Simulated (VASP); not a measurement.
SiC: geometry relaxation (part 1 of 2)

The run: geometry relaxation of SiC (F-43m, 2 atoms in the cell). Method and program: Kohn-Sham DFT of a periodic cell, PBE with D3(BJ), VASP PAW PBE potentials, recommended, no spin polarisation (VASP 6.6.1).

The structure derives from an entry of the Crystallography Open Database.

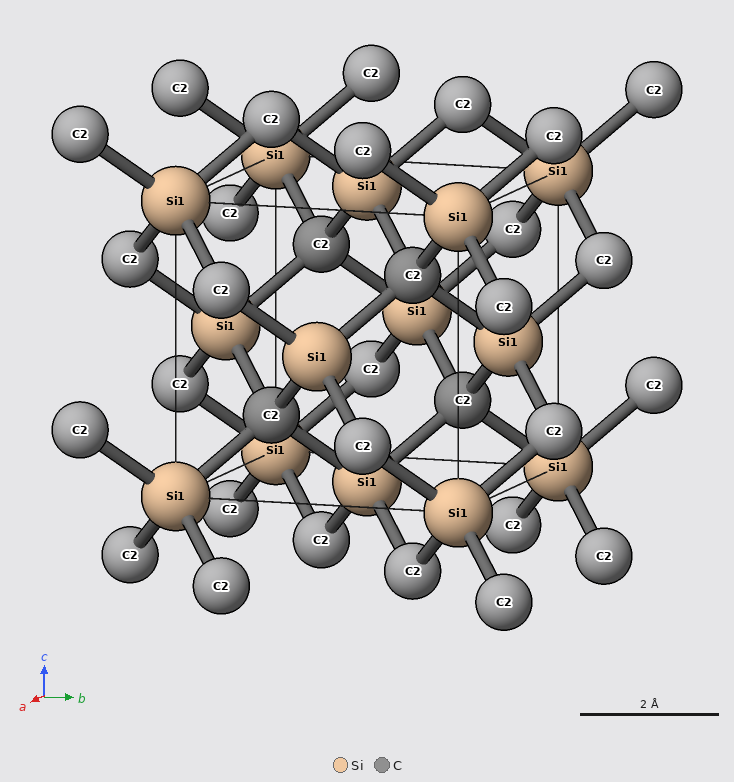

*The input geometry (ball-and-stick view of the cell 4 times as large as that of the calculation, set on its symmetry axes, seen slightly off an axis; neighbours outside the cell are drawn fainter; atoms are numbered from 1 in the order of the input).*

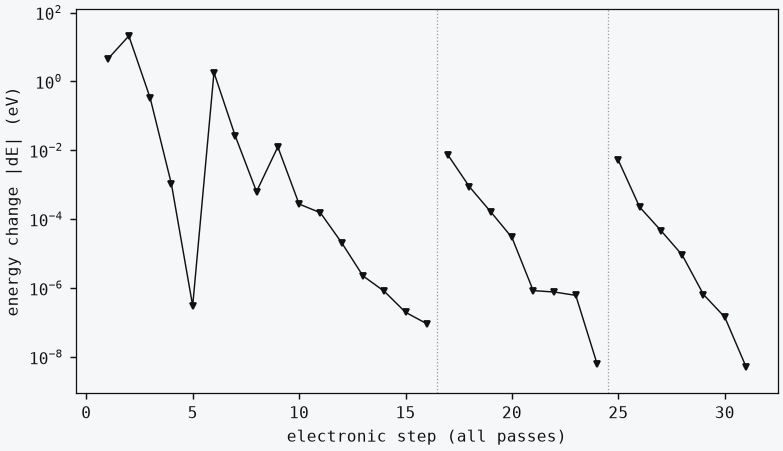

*Convergence of the self-consistent field: energy change |dE| against the electronic step. Each stretch between dotted lines is the SCF of one geometry step of a relaxation.*

The 3 ionic steps take 7 to 16 electronic steps each. The density is held fixed in the first few steps, and dE rises again when its update begins.

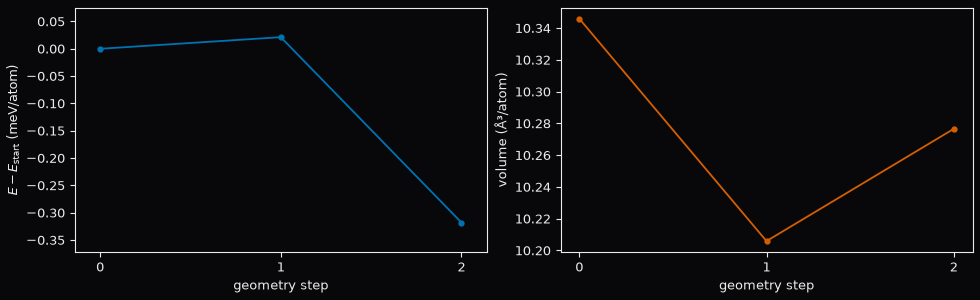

*Progress of the relaxation, step by step (steps are counted from 0).*

No atom moves by more than 0.005 Å relative to the cell. Cell: a = b = c 4.358 → 4.348 Å (−0.2 %). Volume −0.7 %. Among the contacts that change: Si1–C2 1.887 → 1.883 Å. The space group stays F-43m (No. 216). The energy falls by 0.3 meV per atom in 2 geometry steps. All forces vanish by symmetry, so only the cell relaxes. (Atoms are counted from 1 in the order of the input.)

The input and output of the run follow.

INCAR:
```
ALGO     = Fast           # electronic algorithm
EDIFF    = 1E-7           # SCF threshold, eV
EDIFFG   = -0.002         # ionic threshold
ENCUT    = 520            # plane-wave cutoff, eV
GGA      = PE             # functional
IBRION   = 2              # ionic algorithm
ISIF     = 3              # what is computed and relaxed
ISMEAR   = 0              # smearing method
IVDW     = 12             # dispersion correction
LASPH    = True           # aspherical terms in the spheres
LCHARG   = False          # write CHGCAR
LREAL    = False          # projectors in reciprocal space
LWAVE    = False          # write WAVECAR
NELM     = 100            # most SCF steps
NSW      = 80             # ionic steps
PREC     = Accurate       # precision mode
SIGMA    = 0.02           # smearing width, eV
```

KPOINTS:
```
k-points
0
Gamma
  12 12 12
```

POSCAR:
```
SiC
1.0
    0.0000000000      2.1790000000      2.1790000000
    2.1790000000      0.0000000000      2.1790000000
    2.1790000000      2.1790000000      0.0000000000
Si C
1 1
Direct
    0.0000000000      0.0000000000      0.0000000000
    0.2500000000      0.2500000000      0.2500000000
```

Run as:
```bash
cat potpaw_PBE.64/Si/POTCAR potpaw_PBE.64/C/POTCAR > POTCAR
mpirun -np 1 vasp_std > vasp.out
```

OSZICAR:
```
N       E                     dE             d eps       ncg     rms          rms(c)
DAV:   1     0.438231622089E+01    0.43823E+01   -0.41730E+03  1216   0.846E+02
DAV:   2    -0.165765654317E+02   -0.20959E+02   -0.19946E+02  1704   0.108E+02
DAV:   3    -0.169116538931E+02   -0.33509E+00   -0.33509E+00  1288   0.168E+01
DAV:   4    -0.169127126545E+02   -0.10588E-02   -0.10588E-02  1824   0.106E+00
DAV:   5    -0.169127129611E+02   -0.30654E-06   -0.30654E-06  1304   0.154E-02    0.881E+00
RMM:   6    -0.150971111778E+02    0.18156E+01   -0.28305E+00  1152   0.115E+01    0.372E+00
RMM:   7    -0.150709715048E+02    0.26140E-01   -0.67399E-01  1152   0.637E+00    0.188E+00
RMM:   8    -0.150703363833E+02    0.63512E-03   -0.99060E-02  1152   0.273E+00    0.610E-01
RMM:   9    -0.150577401412E+02    0.12596E-01   -0.14077E-02  1152   0.926E-01    0.148E-01
RMM:  10    -0.150580161569E+02   -0.27602E-03   -0.58694E-03  1152   0.583E-01    0.971E-02
RMM:  11    -0.150578616570E+02    0.15450E-03   -0.89995E-04  1152   0.253E-01    0.215E-02
RMM:  12    -0.150578408124E+02    0.20845E-04   -0.49090E-05  1152   0.734E-02    0.918E-03
RMM:  13    -0.150578430819E+02   -0.22695E-05   -0.16267E-05  1152   0.345E-02    0.811E-03
RMM:  14    -0.150578422696E+02    0.81236E-06   -0.61765E-06  1152   0.185E-02    0.210E-03
RMM:  15    -0.150578420702E+02    0.19935E-06   -0.24242E-07   971   0.540E-03    0.126E-03
RMM:  16    -0.150578419776E+02    0.92652E-07   -0.51982E-08   846   0.187E-03
   1 F= -.15660068E+02 E0= -.15660068E+02  d E =-.156601E+02
       N       E                     dE             d eps       ncg     rms          rms(c)
DAV:   1    -0.150506041381E+02    0.72379E-02   -0.50936E-02  1736   0.198E+00    0.256E-01
RMM:   2    -0.150497226017E+02    0.88154E-03   -0.98605E-04  1152   0.255E-01    0.127E-01
RMM:   3    -0.150495571672E+02    0.16543E-03   -0.40337E-04  1152   0.166E-01    0.306E-02
RMM:   4    -0.150495276283E+02    0.29539E-04   -0.42716E-05  1152   0.563E-02    0.137E-02
RMM:   5    -0.150495267809E+02    0.84732E-06   -0.78810E-06  1152   0.246E-02    0.128E-02
RMM:   6    -0.150495275518E+02   -0.77083E-06   -0.15320E-06  1152   0.119E-02    0.693E-03
RMM:   7    -0.150495269355E+02    0.61627E-06   -0.84304E-07  1152   0.703E-03    0.238E-03
RMM:   8    -0.150495269291E+02    0.63750E-08   -0.91711E-08   810   0.297E-03
   2 F= -.15660026E+02 E0= -.15660026E+02  d E =0.425567E-04
       N       E                     dE             d eps       ncg     rms          rms(c)
DAV:   1    -0.150546913090E+02   -0.51644E-02   -0.12922E-02  1296   0.994E-01    0.129E-01
RMM:   2    -0.150544651437E+02    0.22617E-03   -0.25331E-04  1152   0.134E-01    0.649E-02
RMM:   3    -0.150544181859E+02    0.46958E-04   -0.96969E-05  1152   0.821E-02    0.162E-02
RMM:   4    -0.150544090332E+02    0.91527E-05   -0.10172E-05  1152   0.280E-02    0.653E-03
RMM:   5    -0.150544083801E+02    0.65314E-06   -0.18699E-06  1152   0.121E-02    0.605E-03
RMM:   6    -0.150544082356E+02    0.14442E-06   -0.34800E-07  1056   0.576E-03    0.315E-03
RMM:   7    -0.150544082304E+02    0.52221E-08   -0.17797E-07   844   0.327E-03
   3 F= -.15660704E+02 E0= -.15660704E+02  d E =-.635977E-03
```

Parts of OUTCAR:
```
EDIFF = 1E-7
   EDIFFG = -0.002
   ENCUT = 520
   GGA = PE
   IBRION = 2
   ISIF = 3
   ISMEAR = 0
   IVDW = 12
   LASPH = True
   LREAL = False
   NELM = 100
   NSW = 80
   PREC = Accurate
 IVDW          = 12
 VDW_S6        =  1.00000000  s6, scaling of the dipole-dipole dispersion
 VDW_S8        =  0.78750002  s8, scaling of the dipole-quadrupole dispersion
 VDW_A1        =  0.42890000  a1, scaling of the critical radii
 VDW_A2        =  4.44070005  a2, offset of the critical radii
 VDW_RADIUS    = 50.20216178  two-body interaction cutoff (in Angstroms)
 VDW_CNRADIUS  = 21.16708996  CN, coordination number cutoff (in Angstroms)

 ion  position               nearest neighbor table
   1  0.000  0.000  0.000-   2 1.89   2 1.89   2 1.89   2 1.89
   2  0.250  0.250  0.250-   1 1.89   1 1.89   1 1.89   1 1.89

  LATTYP: Found a face centered cubic cell.
 ALAT       =     4.3580000000

  Lattice vectors:

 A1 = (   0.0000000000,   2.1790000000,   2.1790000000)
 A2 = (   2.1790000000,   0.0000000000,   2.1790000000)
 A3 = (   2.1790000000,   2.1790000000,   0.0000000000)

Analysis of symmetry for initial positions (statically):
=====================================================================
 Subroutine PRICEL returns:
 Original cell was already a primitive cell.

 Routine SETGRP: Setting up the symmetry group for a
 face centered cubic supercell.

 Subroutine GETGRP returns: Found 24 space group operations
 (whereof 24 operations were pure point group operations)
 out of a pool of 48 trial point group operations.

The static configuration has the point symmetry T_d .

Analysis of symmetry for dynamics (positions and initial velocities):
=====================================================================
 Subroutine PRICEL returns:
 Original cell was already a primitive cell.

 Routine SETGRP: Setting up the symmetry group for a
 face centered cubic supercell.

 Subroutine GETGRP returns: Found 24 space group operations
 (whereof 24 operations were pure point group operations)
 out of a pool of 48 trial point group operations.

The dynamic configuration has the point symmetry T_d .

 Subroutine INISYM returns: Found 24 space group operations
 (whereof 24 operations are pure point group operations),
 and found     1 'primitive' translations

----------------------------------------------------------------------------------------

                                     Primitive cell

  volume of cell :      20.6920

  direct lattice vectors                    reciprocal lattice vectors
     0.000000000  2.179000000  2.179000000    -0.229463056  0.229463056  0.229463056
     2.179000000  0.000000000  2.179000000     0.229463056 -0.229463056  0.229463056
     2.179000000  2.179000000  0.000000000     0.229463056  0.229463056 -0.229463056

  length of vectors
     3.081571352  3.081571352  3.081571352     0.397441672  0.397441672  0.397441672

  position of ions in fractional coordinates (direct lattice)
     0.000000000  0.000000000  0.000000000
     0.250000000  0.250000000  0.250000000

  ion indices of the primitive-cell ions
   primitive index   ion index
                 1           1
                 2           2

----------------------------------------------------------------------------------------

 KPOINTS: k-points

Automatic generation of k-mesh.
 Grid dimensions read from file:
 generate k-points for:   12   12   12

 Generating k-lattice:

  Cartesian coordinates                     Fractional coordinates (reciprocal lattice)
    -0.019121921  0.019121921  0.019121921     0.083333333  0.000000000  0.000000000
     0.019121921 -0.019121921  0.019121921     0.000000000  0.083333333  0.000000000
     0.019121921  0.019121921 -0.019121921     0.000000000  0.000000000  0.083333333

  Length of vectors
     0.033120139  0.033120139  0.033120139

  Shift w.r.t. Gamma in fractional coordinates (k-lattice)
     0.000000000  0.000000000  0.000000000

 Subroutine IBZKPT returns following result:
 ===========================================

 Found     72 irreducible k-points:

 Following reciprocal coordinates:
            Coordinates               Weight
  0.000000  0.000000  0.000000      1.000000
  0.083333  0.000000  0.000000      8.000000
  0.166667  0.000000  0.000000      8.000000
  0.250000  0.000000  0.000000      8.000000
  0.333333  0.000000  0.000000      8.000000
  0.416667  0.000000  0.000000      8.000000
  0.500000  0.000000  0.000000      4.000000
  0.083333  0.083333  0.000000      6.000000
  0.166667  0.083333  0.000000     24.000000
  0.250000  0.083333  0.000000     24.000000
  0.333333  0.083333  0.000000     24.000000
  0.416667  0.083333  0.000000     24.000000
  0.500000  0.083333  0.000000     24.000000
 -0.416667  0.083333  0.000000     24.000000
 -0.333333  0.083333  0.000000     24.000000
 -0.250000  0.083333  0.000000     24.000000
 -0.166667  0.083333  0.000000     24.000000
 -0.083333  0.083333  0.000000     12.000000
  0.166667  0.166667  0.000000      6.000000
  0.250000  0.166667  0.000000     24.000000
  0.333333  0.166667  0.000000     24.000000
  0.416667  0.166667  0.000000     24.000000
  0.500000  0.166667  0.000000     24.000000
 -0.416667  0.166667  0.000000     24.000000
 [... further k-points ...]
```

Cost: the PBE+D3(BJ) cell relaxation behind this (2 atoms in its input) took 9 s of wall time on one MPI rank of Intel Xeon 6975P-C (Granite Rapids). The host was shared with other jobs, which can slow a run.
